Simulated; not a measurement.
**(H2In-mu-F)2 (In₂H₄F₂): single points with varied inputs**

Aim: run (H2In-mu-F)2 (In₂H₄F₂) under a spread of inputs, and see what each costs and gives.

Program: an electronic-structure code, Gaussian basis. Level of theory: the settings change from run to run. These are calculated values, not measurements.

2 further runs of the same task are left out: 1 for a known fault of the program, 1 set aside as unsound or not needed.

**1. The geometry**

An earlier B3LYP-D4/def2-SVP relaxation fixed the geometry. In takes a core potential in def2 sets; no spin-orbit term is included.

8 atoms, charge 0, spin multiplicity 1.

Atoms are counted from 1 here; the program's logs count them from 0.

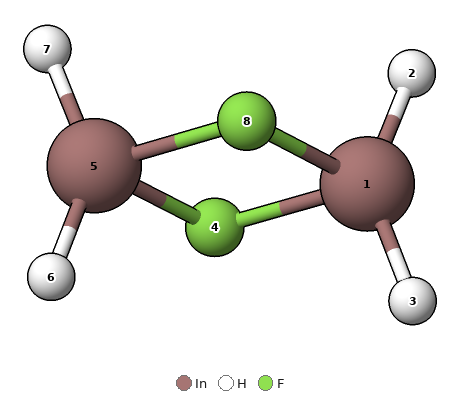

The geometry (indium brown, hydrogen white, fluorine green); atoms are numbered from 1 in the order of the file.

**2. wB97M-V/def2-mTZVP**

Options: a grid of angular degree 47, the search for lower states set to full.

Contents of in.yaml:

```yaml
crystal:
  periodic: [false, false, false]
  atoms:
    - {symbol: In, position_ang: [0.094725, -1.051072, -1.333868]}
    - {symbol: H, position_ang: [0.977951, -0.296361, -2.591697]}
    - {symbol: H, position_ang: [-0.730652, -2.501867, -0.951509]}
    - {symbol: F, position_ang: [-1.120342, 0.517511, -0.486658]}
    - {symbol: In, position_ang: [-0.095090, 1.050614, 1.334219]}
    - {symbol: H, position_ang: [-0.980926, 0.279452, 2.580350]}
    - {symbol: H, position_ang: [0.725753, 2.508562, 0.970330]}
    - {symbol: F, position_ang: [1.128561, -0.506828, 0.478834]}
basis:
  gaussian: {orbitals: def2-mTZVP, final_grid: {core_spheres: 20, valence_spheres: 16, degree: 47}}
hamiltonian: {xc: {name: wB97M-V}}
scf: {lower_state_search: full}
output: {forces: true}
```

Launch:

```sh
$ dft run in.yaml --threads 2 --pin off --events-out ev --progress --plain --max-ram 4352MiB
```

Standard output, shortened:

```text
Functional definition: wB97M-V
  name "wB97M-V"
  cite "Mardirossian & Head-Gordon, J. Chem. Phys. 144, 214110 (2016) doi:10.1063/1.4952647"
  cite "Becke, J. Chem. Phys. 107, 8554 (1997) doi:10.1063/1.475007"
  cite "Vydrov & Van Voorhis, J. Chem. Phys. 133, 244103 (2010) doi:10.1063/1.3521275"
  # Of w^i u^j: cxij and so on, Table III.
[...]
  gx(w, u) = 1 - cx + cx01*u + cx10*w
  gss(w, u) = css00 + css04*u^4 + css10*w + css20*w^2 + css43*w^4*u^3
  gos(w, u) = cos00 + cos10*w + (cos20 + cos21*u)*w^2 + (cos60 + cos61*u)*w^6
[...]
      + integral(e_c_pw_mod_opposite_spin*gos(b97_w_opposite, b97_u_opposite)) + vv10(b, c)
1310 factors; integrals over basis functions are off by at most 2.6e-4 eV
336 factors; integrals over basis functions are off by at most 9.4e-6 eV
[...]
mean field -15846.68170600 eV, -582.3548114288 hartree, gradient 5.1e-6 eV, S^2 0.000000; 0 other end points of the search recorded, 0 dependent functions left out
[...]
reference -15846.68178868 eV, -582.3548144671 hartree; 32, 32 occupied and 90, 90 virtual orbitals, 1310 factors
Total energy: -15846.68178868 eV, -582.3548144671 hartree
Atom 0 at     0.094725    -1.051072    -1.333868 Å, force     0.002021    -0.044193    -0.060209 eV/Å
Atom 1 at     0.977951    -0.296361    -2.591697 Å, force    -0.092247    -0.090218     0.120068 eV/Å
Atom 2 at    -0.730652    -2.501867    -0.951509 Å, force     0.088629     0.142752    -0.054213 eV/Å
Atom 3 at    -1.120342     0.517511    -0.486658 Å, force     0.038750    -0.021282     0.015721 eV/Å
Atom 4 at    -0.095090     1.050614     1.334219 Å, force    -0.000919     0.045560     0.059085 eV/Å
Atom 5 at    -0.980926     0.279452     2.580350 Å, force     0.092655     0.092656    -0.118279 eV/Å
Atom 6 at     0.725753     2.508562     0.970330 Å, force    -0.087991    -0.143808     0.051461 eV/Å
Atom 7 at     1.128561    -0.506828     0.478834 Å, force    -0.040896     0.018533    -0.013633 eV/Å
Dipole moment:    -0.001456    -0.001876     0.001402 e Å
```

Wall time 14 s (2 threads of Arm Neoverse V1, shared host).

Largest force 0.177 eV/Å, dipole 0.01 D.

**3. BLYP/def2-TZVP**

Set apart from the defaults: D3(BJ) with three-body dispersion.

Changes to in.yaml since step 2:

```diff
@@ -12,5 +12,4 @@
 basis:
-  gaussian: {orbitals: def2-mTZVP, final_grid: {core_spheres: 20, valence_spheres: 16, degree: 47}}
-hamiltonian: {xc: {name: wB97M-V}}
-scf: {lower_state_search: full}
-output: {forces: true}
+  gaussian: {orbitals: def2-TZVP}
+hamiltonian: {xc: {name: BLYP}, dispersion: d3bjatm}
+scf: {omitted_lower_state_checks: [starts]}
```

The command is unchanged.

Standard output, shortened:

```text
Functional definition: BLYP
  name "BLYP"
  cite "Becke, Phys. Rev. A 38, 3098 (1988) doi:10.1103/PhysRevA.38.3098"
  cite "Lee, Yang & Parr, Phys. Rev. B 37, 785 (1988) doi:10.1103/PhysRevB.37.785"
[...]
1264 factors; their error is unknown
[...]
mean field -15848.46511250 eV, -582.4203504091 hartree, gradient 5.7e-5 eV, S^2 0.000000; 0 other end points of the search recorded, 0 dependent functions left out
reference -15848.46557264 eV, -582.4203673186 hartree; 32, 32 occupied and 154, 154 virtual orbitals, 1264 factors
Total energy: -15848.78419795 eV, -582.4320765829 hartree
Checks for a lower state left out: starts
```

It took 3.7 s on 2 threads of Arm Neoverse V1, shared host.

**4. B3LYP/def2-mTZVP**

Set apart from the defaults: density fitting with def2-universal-jkfit, relativity set to scalar, high accuracy.

Changes to in.yaml since step 3:

```diff
@@ -12,4 +12,6 @@
 basis:
-  gaussian: {orbitals: def2-TZVP}
-hamiltonian: {xc: {name: BLYP}, dispersion: d3bjatm}
+  gaussian: {orbitals: def2-mTZVP, fitting: {mean_field: def2-universal-jkfit}}
+hamiltonian: {xc: {name: B3LYP}, pseudopotentials: {relativity: scalar}}
+accuracy: high
 scf: {omitted_lower_state_checks: [starts]}
+output: {forces: true}
```

Same command.

Standard output, shortened:

```text
Functional definition: B3LYP
  name "B3LYP"
  cite "Stephens, Devlin, Chabalowski & Frisch, J. Phys. Chem. 98, 11623 (1994) doi:10.1021/j100096a001"
  cite "Becke, Phys. Rev. A 38, 3098 (1988) doi:10.1103/PhysRevA.38.3098"
  cite "Lee, Yang & Parr, Phys. Rev. B 37, 785 (1988) doi:10.1103/PhysRevB.37.785"
  cite "Vosko, Wilk & Nusair, Can. J. Phys. 58, 1200 (1980) doi:10.1139/p80-159"
[...]
662 factors; integrals over basis functions are off by at most 1.6e0 eV
[...]
mean field -15859.45655957 eV, -582.8242786386 hartree, gradient 3.0e-8 eV, S^2 0.000000; 0 other end points of the search recorded, 0 dependent functions left out
[...]
reference -15859.45660908 eV, -582.8242804577 hartree; 32, 32 occupied and 90, 90 virtual orbitals, 662 factors
Total energy: -15859.45660908 eV, -582.8242804577 hartree
Relativity: scalar
Atom 0 at     0.094725    -1.051072    -1.333868 Å, force     0.015284    -0.199029    -0.255419 eV/Å
Atom 1 at     0.977951    -0.296361    -2.591697 Å, force    -0.007217    -0.007816     0.009355 eV/Å
Atom 2 at    -0.730652    -2.501867    -0.951509 Å, force     0.007867     0.011015    -0.005911 eV/Å
Atom 3 at    -1.120342     0.517511    -0.486658 Å, force    -0.173750     0.076538    -0.076633 eV/Å
Atom 4 at    -0.095090     1.050614     1.334219 Å, force    -0.015302     0.198943     0.255361 eV/Å
Atom 5 at    -0.980926     0.279452     2.580350 Å, force     0.007597     0.009081    -0.008778 eV/Å
Atom 6 at     0.725753     2.508562     0.970330 Å, force    -0.007422    -0.011187     0.004578 eV/Å
Atom 7 at     1.128561    -0.506828     0.478834 Å, force     0.172944    -0.077545     0.077447 eV/Å
Dipole moment:    -0.001466    -0.001890     0.001411 e Å
Checks for a lower state left out: starts
```

It took 5.5 s on 2 threads of Arm Neoverse V1, shared host.

Largest force 0.324 eV/Å, dipole 0.01 D.

**5. PBE/def2-mTZVP**

Options: D3(BJ) dispersion, the search for lower states set to off.

Changes to in.yaml since step 4:

```diff
@@ -12,6 +12,5 @@
 basis:
-  gaussian: {orbitals: def2-mTZVP, fitting: {mean_field: def2-universal-jkfit}}
-hamiltonian: {xc: {name: B3LYP}, pseudopotentials: {relativity: scalar}}
-accuracy: high
-scf: {omitted_lower_state_checks: [starts]}
+  gaussian: {orbitals: def2-mTZVP}
+hamiltonian: {xc: {name: PBE}, dispersion: d3bj}
+scf: {lower_state_search: off}
 output: {forces: true}
```

The command is unchanged.

Standard output, shortened:

```text
Functional definition: PBE
  name "PBE"
  cite "Perdew, Burke & Ernzerhof, Phys. Rev. Lett. 77, 3865 (1996) doi:10.1103/PhysRevLett.77.3865"
  parent pbe
[...]
1190 factors; their error is unknown
[...]
mean field -15845.68085197 eV, -582.3180307215 hartree, gradient 8.9e-7 eV, S^2 0.000000; 0 other end points of the search recorded, 0 dependent functions left out
[...]
reference -15845.68092770 eV, -582.3180335046 hartree; 32, 32 occupied and 90, 90 virtual orbitals, 1190 factors
Total energy: -15845.81679270 eV, -582.3230264512 hartree
Atom 0 at     0.094725    -1.051072    -1.333868 Å, force     0.018562    -0.241867    -0.308647 eV/Å
Atom 1 at     0.977951    -0.296361    -2.591697 Å, force     0.040320     0.046454    -0.043898 eV/Å
Atom 2 at    -0.730652    -2.501867    -0.951509 Å, force    -0.038706    -0.056145     0.031237 eV/Å
Atom 3 at    -1.120342     0.517511    -0.486658 Å, force    -0.335740     0.151234    -0.147178 eV/Å
Atom 4 at    -0.095090     1.050614     1.334219 Å, force    -0.019521     0.240561     0.309487 eV/Å
Atom 5 at    -0.980926     0.279452     2.580350 Å, force    -0.040009    -0.046048     0.043699 eV/Å
Atom 6 at     0.725753     2.508562     0.970330 Å, force     0.038972     0.056507    -0.031561 eV/Å
Atom 7 at     1.128561    -0.506828     0.478834 Å, force     0.336123    -0.150696     0.146861 eV/Å
Dipole moment:    -0.001353    -0.001743     0.001303 e Å
Checks for a lower state left out: stability, starts, cluster_reference, orbital_swaps, neighbouring_geometries, increment
```

It took 1.8 s on 2 threads of Arm Neoverse V1, shared host.

Largest force 0.397 eV/Å, dipole 0.01 D.

**6. revPBE0/def2-SVP**

Set apart from the defaults: charge +1, multiplicity 2, a grid of angular degree 23, finite nuclei.

Changes to in.yaml since step 5:

```diff
@@ -12,5 +12,7 @@
 basis:
-  gaussian: {orbitals: def2-mTZVP}
-hamiltonian: {xc: {name: PBE}, dispersion: d3bj}
-scf: {lower_state_search: off}
+  gaussian: {orbitals: def2-SVP, final_grid: {core_spheres: 8, valence_spheres: 7, degree: 23}, nuclear_model: gaussian}
+total_charge: 1
+magnetization: {spin_polarized: true, initial_magnetization: 1}
+hamiltonian: {xc: {name: revPBE0}}
+scf: {omitted_lower_state_checks: [starts]}
 output: {forces: true}
```

Launched as before.

Standard output, shortened:

```text
Functional definition: revPBE0
  name "revPBE0"
  cite "Zhang & Yang, Phys. Rev. Lett. 80, 890 (1998) doi:10.1103/PhysRevLett.80.890"
  cite "Adamo & Barone, J. Chem. Phys. 110, 6158 (1999) doi:10.1063/1.478522"
  cite "Perdew, Burke & Ernzerhof, Phys. Rev. Lett. 77, 3865 (1996) doi:10.1103/PhysRevLett.77.3865"
[...]
1134 factors; integrals over basis functions are off by at most 3.9e-4 eV
[...]
mean field -15832.93895083 eV, -581.8497744917 hartree, gradient 5.8e-5 eV, S^2 0.765911; 0 other end points of the search recorded, 0 dependent functions left out
[...]
reference -15832.93900395 eV, -581.8497764438 hartree; 32, 31 occupied and 68, 69 virtual orbitals, 1134 factors
Total energy: -15832.93900395 eV, -581.8497764438 hartree
Atom 0 at     0.094725    -1.051072    -1.333868 Å, force    -0.046997     0.563255     0.700754 eV/Å
Atom 1 at     0.977951    -0.296361    -2.591697 Å, force     0.240836     0.055373    -0.502393 eV/Å
Atom 2 at    -0.730652    -2.501867    -0.951509 Å, force    -0.202589    -0.516976    -0.076769 eV/Å
Atom 3 at    -1.120342     0.517511    -0.486658 Å, force     0.275693    -0.130943     0.118933 eV/Å
Atom 4 at    -0.095090     1.050614     1.334219 Å, force     0.056744    -0.550513    -0.709945 eV/Å
Atom 5 at    -0.980926     0.279452     2.580350 Å, force    -0.243333    -0.062051     0.501125 eV/Å
Atom 6 at     0.725753     2.508562     0.970330 Å, force     0.199520     0.516385     0.083289 eV/Å
Atom 7 at     1.128561    -0.506828     0.478834 Å, force    -0.279875     0.125469    -0.114994 eV/Å
Dipole moment:    -0.002311    -0.003034     0.002165 e Å
Checks for a lower state left out: starts
```

It took 3.7 s on 2 threads of Arm Neoverse V1, shared host.

Largest force 0.900 eV/Å, ⟨S²⟩ 0.766.

**7. SPW92/def2-SVPD**

This run has coordinates scaled by 0.96, finite nuclei, a point charge of 2.00 e beside it.

Contents of in.yaml:

```yaml
crystal:
  periodic: [false, false, false]
  atoms:
    - {symbol: In, position_ang: [0.090936, -1.009029, -1.280513]}
    - {symbol: H, position_ang: [0.938833, -0.284506, -2.488030]}
    - {symbol: H, position_ang: [-0.701426, -2.401793, -0.913449]}
    - {symbol: F, position_ang: [-1.075528, 0.496810, -0.467192]}
    - {symbol: In, position_ang: [-0.091287, 1.008590, 1.280850]}
    - {symbol: H, position_ang: [-0.941689, 0.268274, 2.477136]}
    - {symbol: H, position_ang: [0.696723, 2.408219, 0.931517]}
    - {symbol: F, position_ang: [1.083419, -0.486555, 0.459681]}
basis:
  gaussian: {orbitals: def2-SVPD, nuclear_model: gaussian, point_charges: [{charge: 2.00, position_ang: [4.995, 0.854, 0.384]}]}
hamiltonian: {xc: {name: SPW92}}
output: {forces: true}
```

Same command.

Standard output, shortened:

```text
Functional definition: SPW92
  name "SPW92"
  cite "Dirac, Proc. Camb. Phil. Soc. 26, 376 (1930) doi:10.1017/S0305004100016108"
  cite "Slater, Phys. Rev. 81, 385 (1951) doi:10.1103/PhysRev.81.385"
  cite "Perdew & Wang, Phys. Rev. B 45, 13244 (1992) doi:10.1103/PhysRevB.45.13244"
[...]
1332 factors; their error is unknown
[...]
mean field -15792.16415386 eV, -580.3513283410 hartree, gradient 7.5e-6 eV, S^2 0.000000; 0 other end points of the search recorded, 0 dependent functions left out
[...]
reference -15792.16422254 eV, -580.3513308650 hartree; 32, 32 occupied and 110, 110 virtual orbitals, 1332 factors
Total energy: -15792.16422254 eV, -580.3513308650 hartree
Atom 0 at     0.090936    -1.009029    -1.280513 Å, force    -0.876227    -0.978006    -1.215956 eV/Å
Atom 1 at     0.938833    -0.284506    -2.488030 Å, force     0.688849     0.533827    -0.505413 eV/Å
Atom 2 at    -0.701426    -2.401793    -0.913449 Å, force    -0.286427    -0.593435     0.236357 eV/Å
Atom 3 at    -1.075528     0.496810    -0.467192 Å, force    -0.519959     0.469795    -0.225599 eV/Å
Atom 4 at    -0.091287     1.008590     1.280850 Å, force    -1.175074     0.568274     0.906731 eV/Å
Atom 5 at    -0.941689     0.268274     2.477136 Å, force    -0.288519    -0.342367     0.519357 eV/Å
Atom 6 at     0.696723     2.408219     0.931517 Å, force     0.805019     0.726715    -0.322682 eV/Å
Atom 7 at     1.083419    -0.486555     0.459681 Å, force     2.077717    -0.317443     0.637482 eV/Å
Dipole moment:    -0.656221    -0.157302    -0.012109 e Å
```

Run time: 2 s. Hardware: 2 threads of Arm Neoverse V1, shared host.

Largest force 2.196 eV/Å, dipole 3.24 D.

(Continued in part 2 of 2.)
